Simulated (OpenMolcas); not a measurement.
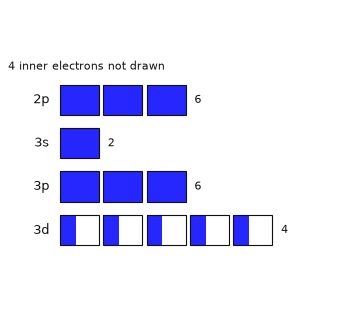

The outer shells of the leading configuration of the lowest level: a box for each of the 2l + 1 orbitals, shaded by the share of the shell that is filled, with the electron count at the right.

# Multiconfigurational calculation: Fe⁴⁺ (part 1 of 2)

- system: Fe⁴⁺, among 5 point charges of −1.5 e at 1.94 Å, trigonal bipyramid (D3h), whose field is part of the energies.
- method: state-averaged CASSCF, active space 4 electrons in the shell 3d, basis ANO-RCC-VDZP, DKH2 scalar Hamiltonian, spin-orbit coupling by RASSI with atomic mean-field integrals (OpenMolcas)

**Key numbers**

| quantity | value |
| --- | --- |
| outcome | converged |
| energy of the lowest spin-free term | −1275.69135 hartree |
| energy of the lowest spin-orbit level | −1275.69230 hartree |
| largest spread among components of a term | 0.4 cm⁻¹ |
| hardware | 1 thread of Arm Neoverse V2, 24 GiB of memory available, shared host |
| wall time | 21 s |

**Remarks**

Without dynamic correlation the splittings between terms come out too large, often by 20 to 50 %. To bear in mind: point charges lack covalency, field too small at true ligand charges; small active space favours high spin, ground spin may be wrong.

**Input file**
```
&GATEWAY
Coord
1

Fe 0.0 0.0 0.0
Basis=ANO-RCC-VDZP
Group=NoSym
NoMove
AngMom=0.0 0.0 0.0
AMFI
XField
5 Angstrom 0
1.940000 0.000000 0.000000 -1.500000
-0.970000 1.680089 0.000000 -1.500000
-0.970000 -1.680089 0.000000 -1.500000
0.000000 0.000000 1.940000 -1.500000
0.000000 0.000000 -1.940000 -1.500000
&SEWARD
&RASSCF
FileOrb=start.orb
Symmetry=1
Spin=5
nActEl=4 0 0
Inactive=9
Ras2=5
CIRoot=5 5 1
SDav=5
CIMx=300
Iter=120 100
PrWF=0.3
OrbListing=Nothing
MaxOrb=0
>>> COPY $Project.JobIph JOB001
&RASSCF
FileOrb=start.orb
Symmetry=1
Spin=3
nActEl=4 0 0
Inactive=9
Ras2=5
CIRoot=45 45 1
SDav=45
CIMx=300
Iter=120 100
PrWF=0.3
OrbListing=Nothing
MaxOrb=0
>>> COPY $Project.JobIph JOB002
&RASSCF
FileOrb=start.orb
Symmetry=1
Spin=1
nActEl=4 0 0
Inactive=9
Ras2=5
CIRoot=50 50 1
SDav=50
CIMx=300
Iter=120 100
PrWF=0.3
OrbListing=Nothing
MaxOrb=0
>>> COPY $Project.JobIph JOB003
&RASSI
NrOfJobIphs=3 5 45 50
1 2 3 4 5
1 2 3 4 5 6 7 8 9 10 11 12 13 14 15 16 17 18 19 20 21 22 23 24 25 26 27
28 29 30 31 32 33 34 35 36 37 38 39 40 41 42 43 44 45
1 2 3 4 5 6 7 8 9 10 11 12 13 14 15 16 17 18 19 20 21 22 23 24 25 26 27
28 29 30 31 32 33 34 35 36 37 38 39 40 41 42 43 44 45 46 47 48 49 50
IphNames
JOB001
JOB002
JOB003
EJob
SpinOrbit
DIPRint=1.0
SOCoupling=1000.0
Subsets=2
Property=9
'ANGMOM' 1 'ANGMOM' 2 'ANGMOM' 3 'MLTPL  1' 1 'MLTPL  1' 2 'MLTPL  1' 3
'AMFI' 1 'AMFI' 2 'AMFI' 3
SOProperty=3
'ANGMOM' 1 'ANGMOM' 2 'ANGMOM' 3
```

The file start.orb holds starting orbitals from an earlier step. A driver script formed the levels outside the program, from RASSI's spin-orbit matrix and the active-space energies, averaged over the components of each term or state.

Launched with:
```bash
OMP_NUM_THREADS=1 MOLCAS_MEM=1689 MOLCAS_PROJECT=a pymolcas a.inp > a.log  # once for each step of the input, in one work folder
```

**Output (extracts)**
```
--- SEWARD ---
Basis set label: FE.ANO-RCC...5S4P2D1F.

      Electronic valence basis set:
      ------------------
      Associated Effective Charge  26.000000 au
      Associated Actual Charge     26.000000 au
      Nuclear Model: Point charge

      Shell  nPrim  nBasis  Cartesian Spherical Contaminant
         s      21       5        X
         p      15       4        X
         d      10       2                 X
         f       6       1                 X
                  Relativistic Douglas-Kroll-Hess integrals:
                    - DKH order of Hamiltonian: 2
                    - DKH order of Properties : 0
                  Atomic mean-field integrals
--- RASSCF ---
Wave function specifications:
      -----------------------------

      Number of closed shell electrons          18
      Number of electrons in active shells       4
      Max number of holes in RAS1 space          0
      Max nr of electrons in RAS3 space          0
      Number of inactive orbitals                9
      Number of active orbitals                  5
      Number of secondary orbitals              20
      Spin quantum number                      2.0
      State symmetry                             1
Orbital specifications:
      -----------------------

      Symmetry species                           1
                                                 a
      Frozen orbitals                            0
      Inactive orbitals                          9
      Active orbitals                            5
      RAS1 orbitals                              0
      RAS2 orbitals                              5
      RAS3 orbitals                              0
      Secondary orbitals                        20
      Deleted orbitals                           0
      Number of basis functions                 34
      Number of CSFs                             5
      Number of root(s) required                 5
      Iter CI   SX   CI       RASSCF       Energy    max ROT     max BLB   max BLB  Level Ln srch  Step   QN
          iter iter root      energy       change     param      element    value   shift minimum  type update
 Nr of preliminary CI iterations:   1
      Total energies have been shifted. Add                -1000.00 au
        1   1    7    0  -275.09350249    0.00E+00  -2.36E-01*   9  22 1 -6.56E-01*  0.00   0.00    SX    NO
        2   1    6    0  -275.66463303   -5.71E-01*  2.41E-02    7  20 1  2.38E-01*  0.00   0.00    SX    NO
        3   1    6    0  -275.68055614   -1.59E-02*  2.11E-02    9  22 1 -3.69E-02*  0.00   0.00    SX    NO
        4   1    6    0  -275.68226746   -1.71E-03* -9.03E-03    7  20 1  2.30E-02*  0.00   0.00    SX    NO
        5   1    5    0  -275.68261856   -3.51E-04*  2.92E-03    9  22 1 -1.03E-02*  0.00   0.68    QN   YES
        6   1    4    0  -275.68272312   -1.05E-04* -7.10E-05    9  22 1 -1.33E-04*  0.00   1.02    QN   YES
        7   1    4    0  -275.68272316   -4.38E-08* -3.11E-05   12  16 1 -2.29E-05   0.00   0.93    QN   YES
        8   1    3    0  -275.68272317   -1.29E-09   9.69E-06   12  16 1  9.57E-06   0.00   0.77    QN   YES
      Convergence after  8 iterations
        9   1    3    0  -275.68272317   -1.96E-10   9.69E-06    8  10 1 -1.55E-06   0.00   0.77    QN   YES
      Natural orbitals and occupation numbers for root  1
      sym 1:   1.000000   1.000000   0.000000   1.000000   1.000000
      Natural orbitals and occupation numbers for root  2
      sym 1:   1.000000  -0.000000   1.000000   1.000000   1.000000
      Natural orbitals and occupation numbers for root  3
      sym 1:   1.000000   1.000000   1.000000  -0.000000   1.000000
::    RASSCF root number  1 Total energy:  -1275.69135219
::    RASSCF root number  2 Total energy:  -1275.68187864
::    RASSCF root number  3 Total energy:  -1275.68187864
::    RASSCF root number  4 Total energy:  -1275.67925318
::    RASSCF root number  5 Total energy:  -1275.67925318
--- RASSCF ---
Wave function specifications:
      -----------------------------

      Number of closed shell electrons          18
      Number of electrons in active shells       4
      Max number of holes in RAS1 space          0
      Max nr of electrons in RAS3 space          0
      Number of inactive orbitals                9
      Number of active orbitals                  5
      Number of secondary orbitals              20
      Spin quantum number                      1.0
      State symmetry                             1
Orbital specifications:
      -----------------------

      Symmetry species                           1
                                                 a
      Frozen orbitals                            0
      Inactive orbitals                          9
      Active orbitals                            5
      RAS1 orbitals                              0
      RAS2 orbitals                              5
      RAS3 orbitals                              0
      Secondary orbitals                        20
      Deleted orbitals                           0
      Number of basis functions                 34
      Number of CSFs                            45
      Number of root(s) required                45
      Iter CI   SX   CI       RASSCF       Energy    max ROT     max BLB   max BLB  Level Ln srch  Step   QN
          iter iter root      energy       change     param      element    value   shift minimum  type update
 Nr of preliminary CI iterations:   1
      Total energies have been shifted. Add                -1000.00 au
        1   1    6    0  -275.49592603    0.00E+00  -1.40E-02   14  27 1 -1.72E-02*  0.00   0.00    SX    NO
        2   1    5    0  -275.49674507   -8.19E-04* -4.46E-03    9  22 1 -1.40E-02*  0.00   0.00    SX    NO
        3   1    5    0  -275.49684901   -1.04E-04*  2.23E-03    9  22 1  5.36E-03*  0.00   0.00    SX    NO
        4   1    5    0  -275.49687052   -2.15E-05*  1.02E-03    9  22 1 -2.57E-03*  0.00   0.00    SX    NO
        5   1    5    0  -275.49687514   -4.63E-06*  3.23E-04    9  22 1  1.18E-03*  0.00   0.68    QN   YES
        6   1    3    0  -275.49687640   -1.26E-06* -3.00E-06   12  16 1 -1.97E-06   0.00   1.00    QN   YES
        7   1    2    0  -275.49687640   -8.87E-12   9.89E-07   12  16 1  9.52E-07   0.00   0.75    QN   YES
      Convergence after  7 iterations
        8   1    2    0  -275.49687640   -3.41E-12   9.89E-07    7  14 1 -8.87E-08   0.00   0.75    QN   YES
      Natural orbitals and occupation numbers for root  1
      sym 1:   1.000043   0.999957   0.245426   0.877287   0.877287
      Natural orbitals and occupation numbers for root  2
      sym 1:   0.999957   1.000043   0.245426   0.877287   0.877287
      Natural orbitals and occupation numbers for root  3
      sym 1:   0.752361   1.163740   0.167798   1.163740   0.752361
::    RASSCF root number  1 Total energy:  -1275.56635992
::    RASSCF root number  2 Total energy:  -1275.56635992
::    RASSCF root number  3 Total energy:  -1275.56612096
::    RASSCF root number  4 Total energy:  -1275.56611363
::    RASSCF root number  5 Total energy:  -1275.56170881
::    RASSCF root number  6 Total energy:  -1275.56170881
::    RASSCF root number  7 Total energy:  -1275.56066839
::    RASSCF root number  8 Total energy:  -1275.56066839
::    RASSCF root number  9 Total energy:  -1275.55890398
::    RASSCF root number 10 Total energy:  -1275.55890398
::    RASSCF root number 11 Total energy:  -1275.55818924
::    RASSCF root number 12 Total energy:  -1275.55078594
::    RASSCF root number 13 Total energy:  -1275.54815691
::    RASSCF root number 14 Total energy:  -1275.54815691
::    RASSCF root number 15 Total energy:  -1275.54492423
::    RASSCF root number 16 Total energy:  -1275.54492422
::    RASSCF root number 17 Total energy:  -1275.54340033
::    RASSCF root number 18 Total energy:  -1275.54340033
::    RASSCF root number 19 Total energy:  -1275.54157416
::    RASSCF root number 20 Total energy:  -1275.54156521
::    RASSCF root number 21 Total energy:  -1275.53691874
::    RASSCF root number 22 Total energy:  -1275.53426492
::    RASSCF root number 23 Total energy:  -1275.53115797
::    RASSCF root number 24 Total energy:  -1275.53115797
::    RASSCF root number 25 Total energy:  -1275.52999271
::    RASSCF root number 26 Total energy:  -1275.52999271
::    RASSCF root number 27 Total energy:  -1275.52793605
::    RASSCF root number 28 Total energy:  -1275.52793605
::    RASSCF root number 29 Total energy:  -1275.52421173
::    RASSCF root number 30 Total energy:  -1275.52420564
--- RASSCF ---
Wave function specifications:
      -----------------------------

      Number of closed shell electrons          18
      Number of electrons in active shells       4
      Max number of holes in RAS1 space          0
      Max nr of electrons in RAS3 space          0
      Number of inactive orbitals                9
      Number of active orbitals                  5
      Number of secondary orbitals              20
      Spin quantum number                      0.0
      State symmetry                             1
Orbital specifications:
      -----------------------

      Symmetry species                           1
                                                 a
      Frozen orbitals                            0
      Inactive orbitals                          9
      Active orbitals                            5
      RAS1 orbitals                              0
      RAS2 orbitals                              5
      RAS3 orbitals                              0
      Secondary orbitals                        20
      Deleted orbitals                           0
      Number of basis functions                 34
      Number of CSFs                            50
      Number of root(s) required                50
      Iter CI   SX   CI       RASSCF       Energy    max ROT     max BLB   max BLB  Level Ln srch  Step   QN
          iter iter root      energy       change     param      element    value   shift minimum  type update
 Nr of preliminary CI iterations:   1
      Total energies have been shifted. Add                -1000.00 au
        1   1    6    0  -275.40443554    0.00E+00   6.52E-03   14  27 1 -8.03E-03*  0.00   0.00    SX    NO
        2   1    5    0  -275.40464935   -2.14E-04* -2.02E-03    9  22 1 -7.17E-03*  0.00   0.00    SX    NO
        3   1    5    0  -275.40467547   -2.61E-05* -1.01E-03    9  22 1  2.67E-03*  0.00   0.00    SX    NO
        4   1    5    0  -275.40468077   -5.30E-06*  4.54E-04    9  22 1 -1.27E-03*  0.00   0.00    SX    NO
        5   1    4    0  -275.40468188   -1.11E-06* -1.43E-04    9  22 1  5.79E-04*  0.00   0.69    QN   YES
        6   1    2    0  -275.40468218   -2.95E-07*  5.43E-07   12  16 1 -3.67E-07   0.00   1.00    QN   YES
        7   1    2    0  -275.40468218    9.09E-13  -1.11E-07   12  16 1  1.48E-07   0.00   0.16    QN   YES
      Convergence after  7 iterations
        8   1    2    0  -275.40468218    4.55E-13  -1.11E-07   12  16 1  4.29E-08   0.00   0.16    QN   YES
      Natural orbitals and occupation numbers for root  1
      sym 1:   0.999999   1.000001   0.000000   1.000001   0.999999
      Natural orbitals and occupation numbers for root  2
      sym 1:   1.000000   1.000000   0.000000   1.000000   1.000000
      Natural orbitals and occupation numbers for root  3
      sym 1:   0.625000   1.281524   0.186954   1.281524   0.625000
::    RASSCF root number  1 Total energy:  -1275.50974494
::    RASSCF root number  2 Total energy:  -1275.50974493
::    RASSCF root number  3 Total energy:  -1275.50468905
::    RASSCF root number  4 Total energy:  -1275.50342784
::    RASSCF root number  5 Total energy:  -1275.50342784
::    RASSCF root number  6 Total energy:  -1275.50014033
::    RASSCF root number  7 Total energy:  -1275.50014033
::    RASSCF root number  8 Total energy:  -1275.49982439
::    RASSCF root number  9 Total energy:  -1275.49982439
::    RASSCF root number 10 Total energy:  -1275.49962769
::    RASSCF root number 11 Total energy:  -1275.49961911
::    RASSCF root number 12 Total energy:  -1275.49903272
::    RASSCF root number 13 Total energy:  -1275.49903272
::    RASSCF root number 14 Total energy:  -1275.49410407
::    RASSCF root number 15 Total energy:  -1275.49410407
::    RASSCF root number 16 Total energy:  -1275.49372819
::    RASSCF root number 17 Total energy:  -1275.49372599
::    RASSCF root number 18 Total energy:  -1275.48836321
::    RASSCF root number 19 Total energy:  -1275.48836321
::    RASSCF root number 20 Total energy:  -1275.48707199
::    RASSCF root number 21 Total energy:  -1275.48338497
::    RASSCF root number 22 Total energy:  -1275.48338497
::    RASSCF root number 23 Total energy:  -1275.45879870
::    RASSCF root number 24 Total energy:  -1275.44774561
::    RASSCF root number 25 Total energy:  -1275.44774561
::    RASSCF root number 26 Total energy:  -1275.44538701
::    RASSCF root number 27 Total energy:  -1275.43927994
::    RASSCF root number 28 Total energy:  -1275.43927994
::    RASSCF root number 29 Total energy:  -1275.41246722
::    RASSCF root number 30 Total energy:  -1275.41245322
```

(Continued in part 2.)
